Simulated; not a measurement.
# TiSi2: candidate structures, part 3 of 3

2 trial structures of TiSi2 are relaxed, then compared.

DFT r2SCAN, scalar-relativistic, plane waves, PAW. Earlier steps stand in the parts before.

**8. Full relaxation (candidate B)**

input.yaml reads:

```yaml
crystal:
  lattice:
    - [0.0, 3.4301091766, 3.4301091766]
    - [3.4301091766, 0.0, 3.4301091766]
    - [3.4301091766, 3.4301091766, 0.0]
  atoms:
    - { symbol: Ti, position: [0.5, 0.5, 0.5] }
    - { symbol: Ti, position: [0.75, 0.75, 0.75] }
    - { symbol: Si, position: [0.125, 0.125, 0.125] }
    - { symbol: Si, position: [0.625, 0.125, 0.125] }
    - { symbol: Si, position: [0.125, 0.125, 0.625] }
    - { symbol: Si, position: [0.125, 0.625, 0.125] }
basis:
  ecutwfc: 500
kpoints:
  mp_grid: { grid: [10, 10, 10] }
hamiltonian:
  xc: r2scan
scf:
  occupations: { method: gaussian, width: 0.1 }
output:
  forces: true
  stress: true
  eigenvalues: true
relax:
  adjacent_minimum: "off"
  f_tol: 0.01
  max_steps: 80
  cell: { stress_tol: 0.05 }
```

On the command line:

```sh
$ dft run input.yaml --threads 1 --pin off --max-ram 3072MiB --backend cpu --events-out ev --progress --plain --runs-dir out
```

Standard output:

```text
Warning: RAYON_NUM_THREADS=1 ignored (pool sized by the plan → 1); use --threads N
Engine: dft, aarch64-unknown-linux-gnu
Pseudopotentials: kind: paw
Pseudopotential: Ti, paw, valence charge 12, recommended cutoff 500 eV (meta_gga), Ti.paw
Pseudopotential: Si, paw, valence charge 4, recommended cutoff 500 eV (meta_gga), Si.paw
Functional definition: r2SCAN
  parameter k0 = 0.174
  parameter k1 = 0.065
  parameter a1 = 4.9479
  exchange = r2scan_x(k0 = k0, k1 = k1, a1 = a1)
  correlation = r2scan_c
Crystal: 6 atoms, lattice volume = 80.715 Å³
Basis set: ecut = 500 eV, 2085 PW (Γ), exchange–correlation on 144×144×144 points (64 copies of the dense FFT grid, shifted against one another)
Bands: 26, of which v1, the nominal top of the filled ones, is band 20 counted from 1 (19 counted from 0)
Symmetry: 48 space group operations
Space group: Fd-3m (ITA 227), of the structure as read, at distance tolerance 4.3e-5 Å
k-points: 47 of 1000
Non-local potential: Ti, projectors of the file, l = 0: 3, l = 1: 2, l = 2: 3, l = 3: 1
Non-local potential: Si, projectors of the file, l = 0: 2, l = 1: 2, l = 2: 2
PAW form: soft (Blöchl's): semilocal exchange-correlation on the pseudo side does not see the compensation charge
PAW frozen core: Ti, regenerated for the run's functional (the file was generated under x = pbe(κ = 0.804, μ = 0.2195149727645171), c = pbe(β = 0.06672455060314922))
PAW frozen core: Si, regenerated for the run's functional (the file was generated under x = pbe(κ = 0.804, μ = 0.2195149727645171), c = pbe(β = 0.06672455060314922))
PAW one-centre angular grid: Ti, 590 points (default); XC on 160 Gauss nodes
PAW one-centre angular grid: Si, 302 points (default); XC on 160 Gauss nodes
Initial density: superposition of atomic densities (neutral atoms: chi_scale 0, normalization atom), corrected by the library's trained network
Initial wavefunctions: pseudopotential atomic-orbital guess
Functional: x = r2scan, c = r2scan; τ floored in thin density (d = 2e-4 eV/Å³)
SCF iter   1: F=—  HF=-7565.634988 eV  |F-HF|=—  |Δ(HF+E_count)|=         —  Δρ=1.30e-2  dr2=1.20e-1  dr2_τ=7.38e-2  ethr=1.77e-3  ⟨swp⟩=5.9  Hψ=6149  notcnv=0
preconditioner: auto → Kerker (q_TF=auto, 2.427 Å⁻¹)  [metal: Δε(μ)=0.031 eV  Ē_g=7.008 eV  σ=0.100 eV  W_gap=0.17  n_scr=14 (ndim 8)  ℏωp=20.2 eV  f_vac=0.000  D(μ)=3.71/eV (n_scr^D=26)]
SCF iter   2: F=—  HF=-7565.727046 eV  |F-HF|=—  |Δ(HF+E_count)|=   9.21e-2  Δρ=5.71e-3  dr2=3.54e-2  dr2_τ=1.81e-3  ethr=3.00e-4  ⟨swp⟩=2.1  Hψ=2686  notcnv=0  defer=46
SCF iter   3: F=—  HF=-7565.723123 eV  |F-HF|=—  |Δ(HF+E_count)|=   3.92e-3  Δρ=3.58e-3  dr2=1.12e-2  dr2_τ=8.58e-5  ethr=8.85e-5  ⟨swp⟩=1.0  Hψ=1178  notcnv=0  defer=46
SCF iter   4: F=—  HF=-7565.721415 eV  |F-HF|=—  |Δ(HF+E_count)|=   1.71e-3  Δρ=1.38e-3  dr2=1.65e-3  dr2_τ=1.17e-5  ethr=2.79e-5  ⟨swp⟩=1.0  Hψ=1176  notcnv=0  defer=46
SCF iter   5: F=—  HF=-7565.721071 eV  |F-HF|=—  |Δ(HF+E_count)|=   3.44e-4  Δρ=2.28e-4  dr2=6.00e-5  dr2_τ=5.09e-7  ethr=4.11e-6  ⟨swp⟩=3.0  Hψ=2068  notcnv=0  defer=46
SCF iter   6: F=—  HF=-7565.721068 eV  |F-HF|=—  |Δ(HF+E_count)|=   2.13e-6  Δρ=3.78e-5  dr2=1.23e-6  dr2_τ=3.57e-8  ethr=1.50e-7  ⟨swp⟩=2.9  Hψ=2080  notcnv=0  defer=46
SCF iter   7: F=-7565.721068 eV  HF=-7565.721068 eV  |F-HF|=6.63e-10  |Δ(HF+E_count)|=   2.00e-7  Δρ=3.20e-6  dr2=5.90e-9  dr2_τ=2.83e-10  ethr=2.50e-10  ⟨swp⟩=6.9  Hψ=5870  notcnv=0
the search or the solves at the SCF's close seem to have found levels that the self-consistency loop had missed (the run counts 1). By its estimate they hold under 1e-12 electrons; where the run keeps them, the occupations were computed again with them
SCF 1 converged in 7 iterations: F = -7565.721068 eV  dr2 = 5.90e-9
relax step   1: F+E_penalty+E_count = -7565.72106823 eV  Δ(F+E_penalty+E_count) = +0.000e0 eV  max|allowed force component| = 6.939e-18 eV/Å  Δτ_max = 0.0000 Å  P = +0.365 GPa  Ω = 80.715 Å³  (7 SCF iters, dr2 threshold 1.00e-7 eV, accepted)
Crystal: 6 atoms, lattice volume = 80.874 Å³
Initial density: handed on by an earlier stage of this run
Initial wavefunctions: those handed on with the density
iter 1 solved again at ethr=1.84e-8 eV; its pass at ethr=3.10e-3 eV (dr2=7.35e-6 eV) is discarded
SCF iter   1: F=—  HF=-7565.721115 eV  |F-HF|=—  |Δ(HF+E_count)|=         —  Δρ=8.21e-5  dr2=6.80e-6  dr2_τ=6.77e-5  ethr=1.84e-8  ⟨swp⟩=2.1  Hψ=6457  notcnv=0
preconditioner: auto → Kerker (q_TF=auto, 2.426 Å⁻¹)  [metal: Δε(μ)=0.010 eV  Ē_g=6.933 eV  σ=0.100 eV  W_gap=0.06  n_scr=14 (ndim 8)  ℏωp=20.2 eV  f_vac=0.000  D(μ)=3.88/eV (n_scr^D=26)]
SCF iter   2: F=—  HF=-7565.721232 eV  |F-HF|=—  |Δ(HF+E_count)|=   1.17e-4  Δρ=4.80e-5  dr2=1.58e-6  dr2_τ=5.65e-8  ethr=1.70e-8  ⟨swp⟩=2.0  Hψ=2173  notcnv=0
SCF iter   3: F=—  HF=-7565.721232 eV  |F-HF|=—  |Δ(HF+E_count)|=   1.50e-7  Δρ=2.43e-5  dr2=7.34e-7  dr2_τ=3.31e-8  ethr=3.94e-9  ⟨swp⟩=2.2  Hψ=1741  notcnv=0
SCF iter   4: F=-7565.721232 eV  HF=-7565.721232 eV  |F-HF|=5.11e-8  |Δ(HF+E_count)|=   8.80e-8  Δρ=1.01e-5  dr2=6.26e-8  dr2_τ=6.67e-9  ethr=8.34e-10  ⟨swp⟩=2.8  Hψ=4251  notcnv=0
SCF 2 converged in 4 iterations: F = -7565.721232 eV  dr2 = 6.26e-8
relax step   2: F+E_penalty+E_count = -7565.72123200 eV  Δ(F+E_penalty+E_count) = -1.638e-4 eV  max|allowed force component| = 2.236e-17 eV/Å  Δτ_max = 0.0000 Å  P = +0.063 GPa  Ω = 80.874 Å³  energy of the carried Pulay correction = -4.799e-5 eV  (4 SCF iters, dr2 threshold 3.33e-7 eV, accepted)
Crystal: 6 atoms, lattice volume = 80.907 Å³
iter 1 solved again at ethr=1.30e-9 eV; its pass at ethr=3.10e-3 eV (dr2=5.21e-7 eV) is discarded
SCF iter   1: F=—  HF=-7565.721224 eV  |F-HF|=—  |Δ(HF+E_count)|=         —  Δρ=2.51e-5  dr2=5.26e-7  dr2_τ=2.80e-6  ethr=1.30e-9  ⟨swp⟩=2.0  Hψ=6450  notcnv=0
preconditioner: auto → Kerker (q_TF=auto, 2.426 Å⁻¹)  [metal: Δε(μ)=0.010 eV  Ē_g=6.931 eV  σ=0.100 eV  W_gap=0.06  n_scr=14 (ndim 8)  ℏωp=20.2 eV  f_vac=0.000  D(μ)=3.88/eV (n_scr^D=26)]
SCF iter   2: F=—  HF=-7565.721229 eV  |F-HF|=—  |Δ(HF+E_count)|=   4.73e-6  Δρ=1.27e-5  dr2=1.40e-7  dr2_τ=4.13e-9  ethr=1.30e-9  ⟨swp⟩=2.0  Hψ=2170  notcnv=0
SCF iter   3: F=—  HF=-7565.721229 eV  |F-HF|=—  |Δ(HF+E_count)|=   2.56e-8  Δρ=4.90e-6  dr2=2.07e-8  dr2_τ=7.86e-10  ethr=3.50e-10  ⟨swp⟩=1.7  Hψ=1615  notcnv=0
SCF iter   4: F=-7565.721229 eV  HF=-7565.721229 eV  |F-HF|=1.46e-9  |Δ(HF+E_count)|=   6.17e-9  Δρ=1.01e-6  dr2=2.13e-9  dr2_τ=3.11e-11  ethr=2.46e-11  ⟨swp⟩=4.0  Hψ=3875  notcnv=0
SCF 3 converged in 4 iterations: F = -7565.721229 eV  dr2 = 2.13e-9
relax step   3: F+E_penalty+E_count = -7565.72122852 eV  Δ(F+E_penalty+E_count) = +3.485e-6 eV  max|allowed force component| = 4.163e-17 eV/Å  Δτ_max = 0.0000 Å  P = +0.000 GPa  Ω = 80.907 Å³  energy of the carried Pulay correction = -5.796e-5 eV  (4 SCF iters, dr2 threshold 9.85e-9 eV, accepted)
Initial wavefunctions: pseudopotential atomic-orbital guess (no wavefunctions were taken with the density)
iter 1 solved again at ethr=4.24e-7 eV; its pass at ethr=3.10e-3 eV (dr2=1.69e-4 eV) is discarded
SCF iter   1: F=—  HF=-7565.721300 eV  |F-HF|=—  |Δ(HF+E_count)|=         —  Δρ=5.13e-6  dr2=4.62e-9  dr2_τ=2.42e-8  ethr=4.24e-7  ⟨swp⟩=2.9  Hψ=8875  notcnv=0
eigensolver tolerance schedule: the retry pair's looser diagonalisation over-reported the residual by 36674.05 of it (diagonalisation noise at an unbounded share of the residual, at the tolerance the schedule requests for it); recorded, not acted on — ethr = c·dr2/N_el stays at c = 1.0e-1
SCF iter   2: F=—  HF=-7565.721297 eV  |F-HF|=—  |Δ(HF+E_count)|=   3.30e-6  Δρ=2.93e-6  dr2=1.89e-9  dr2_τ=1.35e-9  ethr=1.16e-11  ⟨swp⟩=3.0  Hψ=2525  notcnv=0
SCF iter   3: F=—  HF=-7565.721297 eV  |F-HF|=—  |Δ(HF+E_count)|=   1.50e-9  Δρ=1.13e-6  dr2=4.58e-10  dr2_τ=1.51e-10  ethr=4.72e-12  ⟨swp⟩=2.1  Hψ=1537  notcnv=0
SCF iter   4: F=—  HF=-7565.721297 eV  |F-HF|=—  |Δ(HF+E_count)|=  1.96e-10  Δρ=2.34e-7  dr2=9.94e-11  dr2_τ=4.08e-12  ethr=1.15e-12  ⟨swp⟩=2.4  Hψ=1969  notcnv=0
SCF iter   5: F=-7565.721297 eV  HF=-7565.721297 eV  |F-HF|=1.82e-12  |Δ(HF+E_count)|=  5.46e-12  Δρ=2.60e-8  dr2=1.04e-12  dr2_τ=5.00e-14  ethr=1.00e-12  ⟨swp⟩=4.8  Hψ=4310  notcnv=0
SCF 4 converged in 5 iterations: F = -7565.721297 eV  dr2 = 1.04e-12
relax step   4: F+E_penalty+E_count = -7565.72129684 eV  Δ(F+E_penalty+E_count) = -6.832e-5 eV  max|allowed force component| = 4.510e-17 eV/Å  Δτ_max = 0.0000 Å  P = +0.000 GPa  Ω = 80.907 Å³  stress off target by 4.68e-4 GPa  SCF on the basis re-selected at this cell (its energy is not comparable with the rows above)  (5 SCF iters)
basis re-selected at this cell: Δ(F+E_penalty+E_count) = -6.832e-5 eV, ΔP = +0.000 GPa vs the last step (what re-selecting the basis moved, of the pressure what is left beyond the Pulay correction that the steps carried, after the strain that the cell walked since its last selection, with what the two solves' SCF thresholds leave and, on support functions, any second-order correction that the steps lacked; it is no measure of the basis error at this ecutwfc). This SCF's stress stands 4.68e-4 GPa from its target on what of the cell is left free (relax.cell.stress_tol is 5.00e-2 GPa) and its largest allowed force component is 4.51e-17 eV/Å (relax.f_tol is 1.00e-2 eV/Å): within both
SCF converged after 5 iterations
Free energy (F): -7565.721297 eV
Harris-Foulkes:  -7565.721297 eV  (|F-HF|=1.82e-12)
Internal energy: -7565.701873 eV  (E = F + TS)
E sigma→0 (E₀):  -7565.711585 eV
Entropy (-TS):   -0.019423 eV (-3.237 meV/atom)
Fermi energy:    14.125624 eV
--- Per-component energies (eV) ---
  E_band       = -222.168209
  E_kinetic    = 728.532307
  E_local      = -1937.847303  (includes V_loc(G=0)·N_el)
  E_nonlocal   = 111.562814
  E_hartree    = 849.911301
  E_xc         = -401.215231
  E_vxc        = -479.417927  (∫ρ·V_xc dr)
  E_paw        = -4192.336974  (= ΣΔE_a)
  E_vpaw       = -371.967701  (= ΣTr[D̂ρ^β])
  E_aug_tail   = 0.000224  (compensation charges beyond the density's cutoff)
  E_vtau       = 27.146735  (kinetic-family band-sum trace: ∫τ·v_τ [+ j·A + Jᵃ·Aᵃ] dr)
  E_ewald      = -2723.496365
  E_core_change = -0.812646  (= ΣΔE_core)
  E_smearing   = -0.019423  (= −TS)
  E_closure    = -0.000000  (closes the sum)
  Σ components = -7565.721297   (vs F -7565.721297, Δ=0.00e0)
--- Forces (eV/Å), atoms counted from 1 ---
  atom   1  Ti     0.00000000     0.00000000     0.00000000
  atom   2  Ti    -0.00000000     0.00000000    -0.00000000
  atom   3  Si    -0.00000000     0.00000000     0.00000000
  atom   4  Si    -0.00000000    -0.00000000    -0.00000000
  atom   5  Si    -0.00000000     0.00000000    -0.00000000
  atom   6  Si    -0.00000000     0.00000000    -0.00000000
  max |Σ_I F_I| component: 9.25e-18 eV/Å
--- Stress (GPa, compression-positive) ---
        0.000468       0.000000       0.000000
        0.000000       0.000468      -0.000000
        0.000000      -0.000000       0.000468
  P = ⅓ Tr σ = 0.0005 GPa (0.005 kbar)
--- Band table (eV; the first three rows and the last of 47) ---
  k-point 0: bands = ["-45.2869", "-45.2184", "-20.5792", "-20.5792", "-20.5792", "-20.4200", "-20.4200", "-20.4200", "-1.3006", "5.4214", "7.9420", "7.9420", "7.9420", "8.1184", "8.1184", "8.1184", "9.5248", "9.5248", "12.7829", "14.8174", "14.8174", "14.8174", "15.9739", "15.9739", "16.5376", "16.5376"]
  k-point 1: bands = ["-45.2856", "-45.2196", "-20.5813", "-20.5813", "-20.5795", "-20.4205", "-20.4179", "-20.4179", "-1.2142", "5.0554", "7.3400", "7.5419", "7.5419", "8.4415", "8.4415", "9.0287", "9.7318", "9.7318", "13.0959", "14.5865", "14.8178", "14.8178", "15.9127", "15.9127", "16.2449", "16.2951"]
  k-point 2: bands = ["-45.2821", "-45.2231", "-20.5867", "-20.5867", "-20.5807", "-20.4215", "-20.4127", "-20.4127", "-0.9622", "4.2180", "6.9204", "7.1088", "7.1088", "8.6929", "8.6929", "10.2060", "10.2788", "10.2788", "13.7125", "14.1059", "14.8498", "14.8498", "15.5378", "15.5378", "16.1063", "16.1063"]
  k-point 46: bands = ["-45.2526", "-45.2526", "-20.6219", "-20.6219", "-20.5023", "-20.5023", "-20.3813", "-20.3813", "1.2281", "1.2281", "5.1390", "5.1390", "8.8632", "8.8632", "10.1628", "10.1628", "12.5323", "12.5323", "13.6220", "13.6220", "14.6540", "14.6540", "15.7359", "15.7359", "16.2822", "16.2822"]
--- Relaxed structure (3 steps of the walk, 3 accepted, 1 SCFs on fresh bases) ---
  F+E_penalty+E_count = -7565.72129684 eV   max|allowed force component| = 4.510e-17 eV/Å   (the final SCF, on the basis selected at the relaxed cell)
  cell:  # Å, volume = 80.9068 Å³
    - [-1.7117265423008626e-35, 3.432824907240237, 3.432824907240237]
    - [3.432824907240237, -2.8661467685037693e-35, 3.432824907240237]
    - [3.432824907240237, 3.432824907240237, -4.339027746762651e-35]
  atoms:
    - { symbol: Ti, position: [0.49999999999999994, 0.49999999999999994, 0.49999999999999994] }
    - { symbol: Ti, position: [0.75, 0.75, 0.75] }
    - { symbol: Si, position: [0.12499999999999999, 0.12499999999999999, 0.12499999999999999] }
    - { symbol: Si, position: [0.625, 0.125, 0.125] }
    - { symbol: Si, position: [0.12499999999999999, 0.12499999999999999, 0.625] }
    - { symbol: Si, position: [0.125, 0.625, 0.125] }
```

It took 52 s on 1 thread of Arm Neoverse V2, shared host; peak memory 0.62 GiB.

Step by step:

| step | E - E(step 1) (eV/cell) | largest force component (eV/Å) | pressure (GPa) | volume (Å³) |
| --- | --- | --- | --- | --- |
| 1 | 0.0000 | 0.0000 | 0.37 | 80.71 |
| 2 | -0.0002 | 0.0000 | 0.06 | 80.87 |
| 3 | -0.0002 | 0.0000 | 0.00 | 80.91 |
| 4 | -0.0002 | 0.0000 | 0.00 | 80.91 |

Step 1 is the start. Step 4 repeats the geometry before it on a plane-wave basis chosen anew for that cell, so its energy need not be comparable with the rows above.

Lengths and angles in the start's conventional setting:

|  | before | after | change |
| --- | --- | --- | --- |
| a (Å) | 6.860 | 6.866 | +0.1 % |
| b (Å) | 6.860 | 6.866 | +0.1 % |
| c (Å) | 6.860 | 6.866 | +0.1 % |
| volume (Å³/atom) | 13.45 | 13.48 | +0.2 % |
| shortest distance (Å) | 2.425 | 2.427 | +0.1 % |
| space group (0.01 Å) | Fd-3m | Fd-3m | same |

Forces and stress were held to the start's 48 operations: a distortion of lower symmetry was not tested.

**9. Ranking**

This closing draws on all 3 parts.

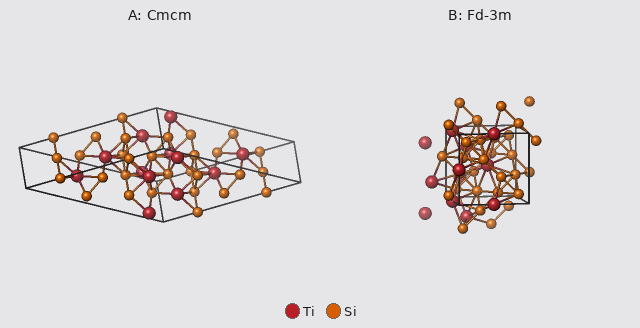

The relaxed structures, one cell each, at one scale.

Formation energies count from the elements, computed with the same settings in runs not shown here.

```
candidate                                                           start  space group at the end  atoms  volume (Å³/atom)  energy above the lowest (meV/atom)  gap on the mesh (eV)  formation energy (eV/atom)
        A  structure listed in a database for this formula (Cmcm, No. 63)                    Cmcm      6             14.16                                 0.0                  0.00                      -0.553
        B                         cubic Laves (C15) type (Fd-3m, No. 227)                   Fd-3m      6             13.48                               435.0                  0.00                      -0.118
```

What this shows: A (Cmcm) is lowest, 435 meV/atom under B. Other structures, not tried here, may lie lower. With -0.55 eV/atom the lowest lies under the elements, which doesn't yet make it stable against other compounds of them.
